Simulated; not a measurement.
# Infrared spectrum of GaAs from first principles

GaAs, hexagonal, space group P6₃mc (No. 186), a = 3.948 Å and c = 6.511 Å. Zone-centre modes computed with LDA by linear response (a plane-wave cutoff of 420 eV and 9 × 9 × 6 k-points), at the computed lattice constants. Each line is drawn with a width of 6 cm⁻¹, chosen for the plot; the lines are those of transverse modes, and the longitudinal ones of polar modes lie higher.

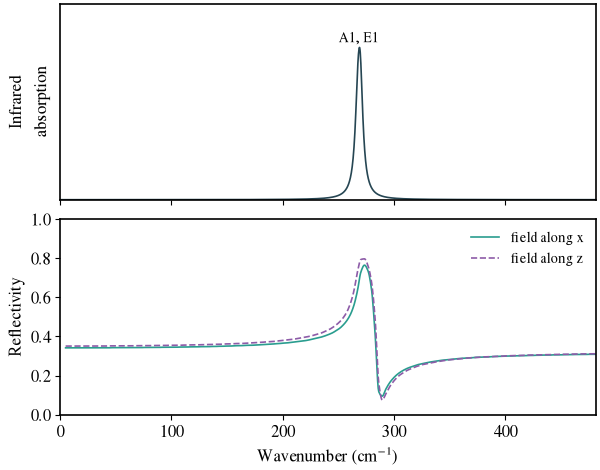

The primitive cell has four atoms, so there are 9 optical modes at the zone centre; they fall on six frequencies. The strongest infrared line is the E1 one at 269.7 cm⁻¹. The reflectivity treats each mode as an oscillator whose damping is assumed to be 2 % of its frequency.

| frequency (cm⁻¹) | modes | infrared (strongest = 100) |
| --- | --- | --- |
| 55.3 | 2 | 0 |
| 206.6 | 1 | 0 |
| 238.4 | 1 | 0 |
| 258.6 | 2 | 0 |
| 267.5 | 1 | 61 |
| 269.7 | 2 | 100 |

Run time: 3.4 min on 4 threads of Arm Neoverse V2, shared host (DFPT phonons, LDA, GaAs, 4 atoms, k-mesh 9×9×6, cutoff 420 eV).
